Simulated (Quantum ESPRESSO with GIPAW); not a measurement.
# How 27Al shifts follow the surroundings

All values are calculated: GIPAW with PBEsol, plane-wave PAW files from pslibrary 1.0.0 recipes, without spin-orbit coupling and without the macroscopic shape term, which differs by a few ppm between crystals (Quantum ESPRESSO with GIPAW, a patched development version). 

Some cells are computed entries of the Materials Project and may be hypothetical forms.

One Al site from each crystal (a cation's neighbours lie within 1.2 to 1.3 times its shortest bond, with room for larger anions, an anion's are the cations that count it, and covalent partners count by their radii):

| crystal | space group | surroundings | neighbours | mean bond (Å) | σ_iso (ppm) | span (ppm) |
| --- | --- | --- | --- | --- | --- | --- |
| Li3AlH6 | R-3 | AlH6 | 6 | 1.755 | 604.2 | 7.9 |
| RbAlF4 | P4/mmm | AlF6 | 6 | 1.812 | 548.8 | 40.3 |
| Rb2NaAlF6 | Fm-3m | AlF6 | 6 | 1.842 | 540.8 | 0.0 |
| AlCl3 | C2/m | AlCl6 | 6 | 2.319 | 532.4 | 9.6 |
| Al(OH)3 | P-1 | AlO6 | 6 | 1.920 | 531.9 | 15.1 |
| AlPO4 | P3_221 | AlO4 | 4 | 1.747 | 507.3 | 9.6 |
| Al2O3 | Pnnm | AlO4 | 4 | 1.782 | 484.3 | 67.5 |
| Al2O3 | Cmc2_1 | AlO4 | 4 | 1.768 | 478.7 | 76.1 |

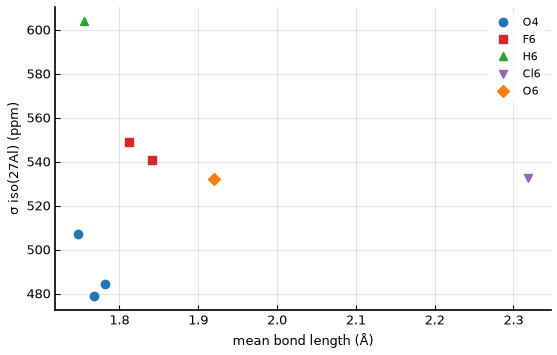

σ_iso against mean bond length, by kind of first shell.

Ranges by kind of site: F6: 540.8 to 548.8 ppm (2 sites); O4: 478.7 to 507.3 ppm (3 sites).

Q: What do these two sites give?

| crystal | space group | surroundings | neighbours | mean bond (Å) |
| --- | --- | --- | --- | --- |
| Al2O3 | R-3 | AlO6 | 6 | 1.910 |
| Al2O3 | R-3c | AlO6 | 6 | 1.913 |

Calculated:

| crystal | space group | surroundings | neighbours | mean bond (Å) | σ_iso (ppm) | span (ppm) |
| --- | --- | --- | --- | --- | --- | --- |
| Al2O3 | R-3 | AlO6 | 6 | 1.910 | 534.8 | 7.2 |
| Al2O3 | R-3c | AlO6 | 6 | 1.913 | 530.4 | 11.8 |

Al2O3 (R-3) differs by 2.9 ppm from the one listed site of the same kind. Al2O3 (R-3c) differs by 1.5 ppm from the one listed site of the same kind.

Wall times in the study that this comes from, which may hold more runs than are used here (PBEsol), on shared hosts:

| program | run | formula | atoms | k-mesh | cutoff | hardware | runs | wall time |
| --- | --- | --- | --- | --- | --- | --- | --- | --- |
| Quantum ESPRESSO's pw.x | SCF | various | 8 to 20 | 3×3×2 to 5×5×5 | 55 Ry to 75 Ry | 4 MPI ranks of Arm Neoverse V1 | 7 | 21 s to 3.1 min each |
| Quantum ESPRESSO's gipaw.x | NMR shieldings | various | 8 to 20 | 3×3×2 to 5×5×5 | 55 Ry to 75 Ry | 4 MPI ranks of Arm Neoverse V1 | 7 | 3.5 to 18 min each |
| Quantum ESPRESSO's pw.x | SCF | Al2O3; RbAlF4 | 6 to 10 | 4×4×4 to 5×5×3 | 55 Ry | 4 MPI ranks of Arm Neoverse V2 | 2 | 12 to 41 s each |
| Quantum ESPRESSO's gipaw.x | NMR shieldings | Al2O3; RbAlF4 | 6 to 10 | 4×4×4 to 5×5×3 | 55 Ry | 4 MPI ranks of Arm Neoverse V2 | 3 | 76 s to 8.5 min each |
| Quantum ESPRESSO | SCF | Al2O3 | 10 | 4×4×4 | 55 Ry | 4 MPI ranks of Arm Neoverse V2 | 1 | 70 s |

Each time is that of one step. Some steps read the files of earlier runs, which need not all be listed here.

[Hosts, paths, dates, database ids (printed as entryN), source tags and the programs' standing remarks are cut or masked in the printed files.]

[This study's Quantum ESPRESSO runs used a patched development version (8.0dev).]
